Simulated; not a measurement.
## Angle-resolved view of the (001) face of hcp Mg (7-atom slab)

How far below the vacuum do the levels of the (001) face of hcp Mg (7-atom slab) lie, and where along the normal do they sit?

From the literature, measured:
- Work function, clean Mg(0001) work function: 3.84 eV (clean Mg surface, quoted literature value; literature value quoted for comparison; surface orientation of the measured sample not stated explicitly). Quoted in “O adsorption and incipient oxidation of the Mg(0001) surface”, 2003, arxiv:cond-mat/0307038.
- Relaxation, expansion of first interlayer distance relative to bulk spacing: 1.7 % (clean Mg(0001), quoted literature value; literature value quoted for comparison; temperature not stated). Quoted in “O adsorption and incipient oxidation of the Mg(0001) surface”, 2003, arxiv:cond-mat/0307038.

Program: an electronic-structure code. Level of theory: DFT, PBEsol, plane-wave PAW, scalar-relativistic; PAW set soft_1. Results are calculated unless marked as measured.

## 1. The structure

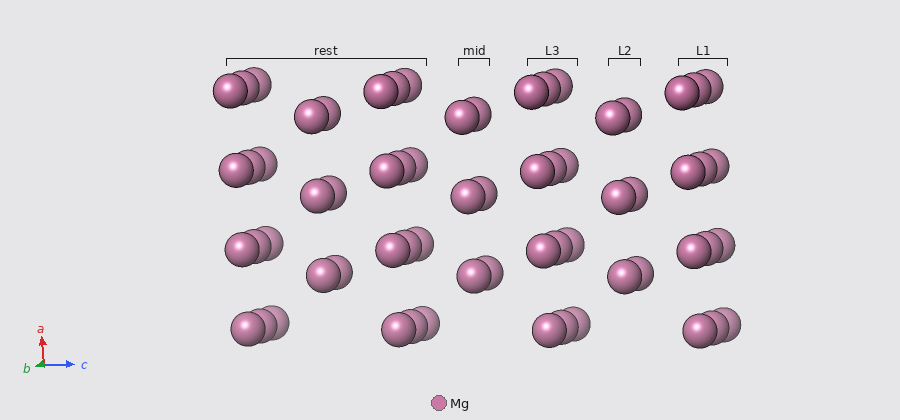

The starting structure, seen from the side, with the c axis across the page (magnesium pink). 3×2×1 cells are drawn. Some periodic images of atoms are drawn too.

The cell holds 7 atoms: 7 Mg. Its edges and angles: a = 3.209 Å, b = 3.209 Å, c = 29.634 Å, α = 90.0°, β = 90.0°, γ = 60.0°. It derives from Mg. How the cell was made: stoichiometric; both faces alike; layers: 7. Regions: L1, 1 atom (1 Mg); L2, 1 atom (1 Mg); L3, 1 atom (1 Mg); mid, 1 atom (1 Mg); rest, 3 atoms (3 Mg). Vacuum lies along c.

## 2. Relaxation

The cut or typed positions aren't at rest, and spectra shift with geometry, so the relaxation comes first. 3 atoms are held to stand for the bulk.

The input, input.yaml:

```yaml
crystal:
  lattice:
    - [3.209, 0.0, 0.0]
    - [1.6045, 2.7790755207, 0.0]
    - [0.0, 0.0, 29.634248]
  atoms:
    - { symbol: Mg, position: [0.0, 0.0, 0.763786819] }
    - { symbol: Mg, position: [0.666666667, 0.666666667, 0.675857879] }
    - { symbol: Mg, position: [0.0, 0.0, 0.58792894] }
    - { symbol: Mg, position: [0.666666667, 0.666666667, 0.5] }
    - { symbol: Mg, position: [0.0, 0.0, 0.41207106] }
    - { symbol: Mg, position: [0.666666667, 0.666666667, 0.324142121] }
    - { symbol: Mg, position: [0.0, 0.0, 0.236213181] }
kpoints:
  mp_grid: { grid: [12, 12, 1] }
scf:
  occupations: { method: fermi_dirac, width: 0.05 }
  n_extra_bands: 8
hamiltonian:
  xc: pbesol
  pseudopotentials: { kind: paw, paw: { folder: soft_1 }, xc_functional: pbe }
output:
  forces: true
  write_potential: true
  volumetric_format: []
relax:
  f_tol: 0.03
  max_steps: 45
  constraints: [{ sites: [2, 3, 4] }]
```

Started as:

```
$ dft run input.yaml --threads 4 --pin off --max-ram 11264MiB --backend cpu --events-out ev --progress --plain --runs-dir out
```

Numbers of over 12 decimals in the logs are rounded to 6 here.

What it wrote:

```text
scf.n_extra_bands = 8 over 35 filled bands (N_el = 70.0): the run solves 43 bands
Engine: dft, aarch64-unknown-linux-gnu
Pseudopotentials: kind: paw
Pseudopotential: Mg, paw, valence charge 10, recommended cutoff 420 eV (normal), soft_1/Mg.paw
Functional definition: PBEsol
  exchange = pbesol_x
  correlation = pbesol_c
Crystal: 7 atoms, lattice volume = 264.280 Å³
Basis set: ecut = 420 eV, 5259 PW (Γ), exchange–correlation on 48×48×400 points (8 copies of the dense FFT grid, shifted against one another)
Bands: 43, of which v1, the nominal top of the filled ones, is band 35 counted from 1 (34 counted from 0)
Symmetry: 12 space group operations
Space group: P-6m2 (ITA 187), of the structure as read, at distance tolerance 6.4e-5 Å
k-points: 19 of 144 (time reversal used)
Non-local potential: Mg, projectors of the file, l = 0: 3, l = 1: 2, l = 2: 1
PAW form: soft (Blöchl's): semilocal exchange-correlation on the pseudo side does not see the compensation charge
PAW frozen core: Mg, regenerated for the run's functional, and the local potential with it (the file was generated under x = pbe(κ = 0.804, μ = 0.219515), c = pbe(β = 0.066725))
PAW one-centre angular grid: Mg, 110 points (default); XC on 64 Gauss nodes
Initial density: superposition of atomic densities (neutral atoms: chi_scale 0, normalization atom)
Initial wavefunctions: pseudopotential atomic-orbital guess
Functional: x = pbesol(κ = 0.804, μ = 0.123457), c = pbesol(β = 0.046)
SCF iter   1: F=—  HF=-13383.932205 eV  |F-HF|=—  |Δ(HF+E_count)|=         —  Δρ=1.20e-2  dr2=3.50e0  ethr=3.10e-3  ⟨swp⟩=13.4  Hψ=4635  notcnv=0  defer=5
preconditioner: auto → LDOS  [metal: Δε(μ)=0.083 eV  Ē_g=5.119 eV  σ=0.050 eV  W_gap=0.38  n_scr=20 (ndim 8)  ℏωp=8.5 eV  f_vac=0.342  D(μ)=3.32/eV (n_scr^D=14)  β→1.0]
SCF iter   2: F=—  HF=-13383.653589 eV  |F-HF|=—  |Δ(HF+E_count)|=   2.79e-1  Δρ=3.93e-3  dr2=1.24e-1  ethr=3.10e-3  ⟨swp⟩=2.6  Hψ=1114  notcnv=0  defer=27
SCF iter   3: F=—  HF=-13383.654963 eV  |F-HF|=—  |Δ(HF+E_count)|=   1.37e-3  Δρ=9.62e-4  dr2=4.97e-3  ethr=1.77e-4  ⟨swp⟩=2.8  Hψ=1165  notcnv=0  defer=27
SCF iter   4: F=—  HF=-13383.654427 eV  |F-HF|=—  |Δ(HF+E_count)|=   5.36e-4  Δρ=3.02e-4  dr2=3.25e-4  ethr=7.10e-6  ⟨swp⟩=2.3  Hψ=1373  notcnv=0  defer=27
SCF iter   5: F=—  HF=-13383.654372 eV  |F-HF|=—  |Δ(HF+E_count)|=   5.48e-5  Δρ=5.42e-5  dr2=3.22e-5  ethr=4.64e-7  ⟨swp⟩=2.0  Hψ=1482  notcnv=0  defer=27
SCF iter   6: F=-13383.654372 eV  HF=-13383.654373 eV  |F-HF|=2.04e-7  |Δ(HF+E_count)|=   4.64e-7  Δρ=8.92e-6  dr2=5.34e-7  ethr=3.21e-8  ⟨swp⟩=11.3  Hψ=6618  notcnv=0
SCF 1 converged in 6 iterations: F = -13383.654372 eV  dr2 = 5.34e-7
  greatest PAW one-centre occupation: 1.000 electrons in one spin orbital (limit 2), on the Mg atom at site 5 (counted from 0), in its partial waves of l = 0
relax step   1: F+E_penalty+E_count = -13383.65437231 eV  Δ(F+E_penalty+E_count) = +0.000e0 eV  max|allowed force component| = 5.762e-2 eV/Å  Δτ_max = 0.0000 Å  (6 SCF iters, dr2 threshold 2.25e-5 eV, accepted)
Initial density: handed on by an earlier stage of this run
Initial wavefunctions: those handed on with the density
iter 1 solved again at ethr=4.11e-5 eV; its pass at ethr=3.10e-3 eV (dr2=2.87e-2 eV) is discarded
SCF iter   1: F=—  HF=-13383.664409 eV  |F-HF|=—  |Δ(HF+E_count)|=         —  Δρ=1.19e-3  dr2=2.62e-2  ethr=4.11e-5  ⟨swp⟩=2.0  Hψ=3156  notcnv=0  defer=24
preconditioner: auto → LDOS  [metal: Δε(μ)=0.052 eV  Ē_g=5.017 eV  σ=0.050 eV  W_gap=0.24  n_scr=20 (ndim 8)  ℏωp=8.5 eV  f_vac=0.348  D(μ)=3.79/eV (n_scr^D=14)  β→1.0]
SCF iter   2: F=—  HF=-13383.663013 eV  |F-HF|=—  |Δ(HF+E_count)|=   1.40e-3  Δρ=2.95e-4  dr2=8.78e-4  ethr=3.75e-5  ⟨swp⟩=1.9  Hψ=888  notcnv=0  defer=24
SCF iter   3: F=—  HF=-13383.662982 eV  |F-HF|=—  |Δ(HF+E_count)|=   3.07e-5  Δρ=7.90e-5  dr2=1.10e-4  ethr=1.25e-6  ⟨swp⟩=2.0  Hψ=919  notcnv=0  defer=24
SCF iter   4: F=—  HF=-13383.662978 eV  |F-HF|=—  |Δ(HF+E_count)|=   3.75e-6  Δρ=1.43e-5  dr2=1.08e-6  ethr=1.57e-7  ⟨swp⟩=2.0  Hψ=870  notcnv=0  defer=24
SCF iter   5: F=—  HF=-13383.662889 eV  |F-HF|=—  |Δ(HF+E_count)|=   8.90e-5  Δρ=4.96e-6  dr2=5.66e-8  ethr=1.43e-10  ⟨swp⟩=10.9  Hψ=5659  notcnv=0
SCF iter   6: F=-13383.662889 eV  HF=-13383.662889 eV  |F-HF|=3.73e-9  |Δ(HF+E_count)|=   1.15e-8  Δρ=1.30e-6  dr2=4.77e-9  ethr=8.09e-11  ⟨swp⟩=7.1  Hψ=4881  notcnv=0
SCF 2 converged in 6 iterations: F = -13383.662889 eV  dr2 = 4.77e-9
relax step   2: F+E_penalty+E_count = -13383.66288944 eV  Δ(F+E_penalty+E_count) = -8.517e-3 eV  max|allowed force component| = 1.488e-2 eV/Å  Δτ_max = 0.0859 Å  (6 SCF iters, accepted)
NSCF: frozen V_eff on 19 k-points
the band table was solved once a step of the walk had ended and its energy, with any forces and stress, was formed, with the checks that follow a solve (4262 applications of the Hamiltonian). They found nothing against the state; the energy, forces and stress were not computed again (output.eigenvalues in the input reference)
WARN: The output density's exchange-correlation potential varies sharply where the density is thin. Do not read a vacuum level from v_tot or v_xc, or from such a field of the output density. On a cell that repeats whose density bears no net charge and no dipole along the vacuum's axis use v_es (v_loc + v_h of the components); under efield.dipole_correction with no amplitude use v_es + v_field, which holds any externa [...]
SCF converged after 6 iterations
Free energy (F): -13383.662889 eV
Harris-Foulkes:  -13383.662889 eV  (|F-HF|=3.73e-9)
Internal energy: -13383.631785 eV  (E = F + TS)
E sigma→0 (E₀):  -13383.647337 eV
Entropy (-TS):   -0.031105 eV (-4.444 meV/atom)
Fermi energy:    1.955717 eV
--- Per-component energies (eV) ---
  E_band       = -2748.915622
  E_kinetic    = 482.540607
  E_local      = -50500.029409  (includes V_loc(G=0)·N_el)
  E_nonlocal   = 1372.419970
  E_hartree    = 23214.068612
  E_xc         = -178.171793
  E_vxc        = -230.856570  (∫ρ·V_xc dr)
  E_paw        = -2031.284529  (= ΣΔE_a)
  E_vpaw       = -301.125108  (= ΣTr[D̂ρ^β])
  E_aug_tail   = -0.001025  (compensation charges beyond the density's cutoff)
  E_ewald      = 14256.413746
  E_core_change = 0.412036  (= ΣΔE_core)
  E_smearing   = -0.031105  (= −TS)
  E_closure    = 0.000000  (closes the sum)
  Σ components = -13383.662889   (vs F -13383.662889, Δ=0.00e0)
--- Forces (eV/Å), atoms counted from 1 ---
  atom   1  Mg    -0.00000000     0.00000000    -0.01488248
  atom   2  Mg    -0.00000000    -0.00000000     0.00783589
  atom   3  Mg    -0.00000000     0.00000000    -0.09183192
  atom   4  Mg     0.00000000    -0.00000000     0.00000000
  atom   5  Mg    -0.00000000     0.00000000     0.09183192
  atom   6  Mg    -0.00000000    -0.00000000    -0.00783589
  atom   7  Mg    -0.00000000     0.00000000     0.01488248
  max |Σ_I F_I| component: 2.78e-17 eV/Å
--- Band table (eV; the first three rows and the last of 19) ---
  k-point 0: bands = [... 31 lower, -3.3551, -2.5144, -1.4479, -0.2427, 0.7729, 2.3063, 3.6678, 4.7572, ... 4 higher]
  k-point 1: bands = [... 31 lower, -3.2212, -2.3815, -1.3162, -0.1114, 0.8982, 2.4329, 3.7933, 4.8849, ... 4 higher]
  k-point 2: bands = [... 31 lower, -2.8208, -1.9842, -0.9225, 0.2804, 1.2743, 2.8089, 4.1630, 5.2618, ... 4 higher]
  k-point 18: bands = [... 31 lower, 1.6594, 1.6916, 1.7206, 1.9937, 2.1619, 2.2497, 2.4127, 2.7733, ... 4 higher]
--- Relaxed structure (2 steps of the walk, 2 accepted, 0 SCFs on fresh bases) ---
  F+E_penalty+E_count = -13383.66288944 eV   max|allowed force component| = 1.488e-2 eV/Å
  atoms:
    - { symbol: Mg, position: [0, 0, 0.760887] }
    - { symbol: Mg, position: [0.666667, 0.666667, 0.673639] }
    - { symbol: Mg, position: [0.0, 0.0, 0.58792894] }
    - { symbol: Mg, position: [0.666667, 0.666667, 0.5] }
    - { symbol: Mg, position: [0.0, 0.0, 0.41207106] }
    - { symbol: Mg, position: [0.666667, 0.666667, 0.326361] }
    - { symbol: Mg, position: [0, 0, 0.239113] }
```

Wall time 7.3 s (4 threads of Arm Neoverse V2, shared host); peak memory 0.6 GiB.

The steps of the relaxation:

| step | energy less that of the first step (eV) | largest force component (eV/Å) |
| --- | --- | --- |
| 1 | 0.0000 | 0.0576 |
| 2 | -0.0085 | 0.0149 |

Forces are held to the 12 operations that the run works with; a distortion that breaks them can't arise in this run.

The atoms that moved most (Å):

| atom | dx | dy | dz | length |
| --- | --- | --- | --- | --- |
| Mg1 | 0.000 | 0.000 | -0.086 | 0.086 |
| Mg7 | 0.000 | 0.000 | 0.086 | 0.086 |
| Mg2 | 0.000 | 0.000 | -0.066 | 0.066 |
| Mg6 | 0.000 | 0.000 | 0.066 | 0.066 |

This step gave:

```yaml
free_energy: -13383.6629 eV
energy_at_zero_smearing: -13383.6473 eV
smearing_term_ts: 0.03110 eV
fermi_energy: 1.956 eV
symmetry_operations: 12
work_function_upper_face: 3.744 eV
work_function_lower_face: 3.744 eV
```

The relaxation ends 1.2 meV an atom lower, with a largest force component of 0.015 eV/Å on the free atoms.

(Continued in part 2 of 2.)

[Logs are printed without paths, hosts, clocks, repeated set-up lines and the standing remarks that a program may print on its own settings, such as how far it seeks lower states.]

[Hosts, paths, dates, database ids (printed as entryN), source tags and the programs' standing remarks are cut or masked in the printed files.]

[Maps of the electrostatic potential energy from the program leave out the sawtooth potential of an applied field or a dipole correction, so their vacuum need not be flat; work functions include it.]
